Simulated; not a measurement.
# Charge states of V_B in MgB₂C₂

A B vacancy (V_B) in MgB₂C₂ (Pnnm), in a supercell of 80 atoms, by PBEsol. Formation energies are given with chemical potentials of the pure elements. For B this is the B-rich limit, where the defect costs the most; other conditions shift all charge states alike. The solid line is the lowest formation energy, dotted lines continue each charge state, and the slope is the charge.

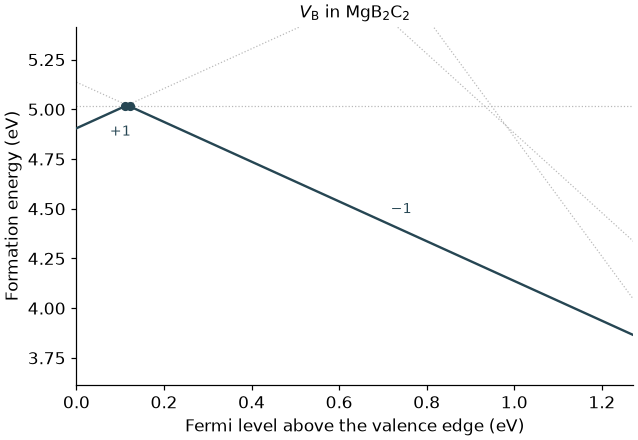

**Which charge state is the lowest with the Fermi level 0.3 eV above the valence edge, and what does the defect cost there?** −1, at 4.84 eV.

**Where is the level ε(+1/0)?** 0.11 eV above the valence edge, which is 1.16 eV below the conduction edge.

**Does it act as a donor or an acceptor when the Fermi level is in the middle of the gap?** As an acceptor: it is negatively charged.

Levels within about 0.2 eV of a band edge can't be told from shallow ones in a cell of 80 atoms. Charge states from +1 to −3 were run. The corrections for finite cell size reach 1.74 eV. PBEsol gives a gap of 1.27 eV, probably less than the measured one, and it can misplace deep levels by several tenths of an eV. Whether MgB₂C₂ takes this structure at room conditions isn't tested here.

Unless a measurement is named, the values are calculated.

Measured cost of this study's runs, whether or not they are used above, all on 4 threads of Arm Neoverse V2, shared host:

| run | level | formula | atoms | charge | k-mesh | cutoff | runs | wall time |
| --- | --- | --- | --- | --- | --- | --- | --- | --- |
| cell relaxation | PBEsol | MgB2C2 | 10 | 0 | 6×4×10 | 420 eV | 1 | 10 s |
| DFPT phonons | PBEsol | MgB2C2 | 10 | 0 | 5×4×9 | 420 eV | 1 | 2 min |
| relaxation of atoms | PBEsol | Mg16B31C32 | 79 | -3 to +1 | 1×1×1 | 420 eV | 3 | 29 to 61 s each |
| relaxation of atoms | PBEsol, spin-polarised | Mg16B31C32 | 79 | -2 to +1 | 1×1×1 | 420 eV | 5 | 67 s to 1.8 min each |
| relaxation of atoms | PBEsol | MgB2C2 | 20 in the unit cell | 0 | 1×1×1 | 420 eV | 1 | 17 s |
| SCF, from a saved state | PBEsol | Mg16B31C32 | 79 | -3 to +1 | 2×2×2 | 420 eV | 3 | 54 to 62 s each |
| SCF and fields at the nuclei, from a saved state | PBEsol, spin-polarised | Mg16B31C32 | 79 | -2 to +1 | 2×2×2 | 420 eV | 5 | 2.2 to 2.6 min each |
| SCF | PBEsol | MgB2C2 | 80 | 0 | 2×2×2 | 420 eV | 1 | 16 s |
| place-levels (post-processing) | PBEsol | Mg16B31C32 | 79 | 0 | – | – | 1 | 40 s |

Each time is that of one step. Some steps read the files of earlier runs, which need not all be listed here.
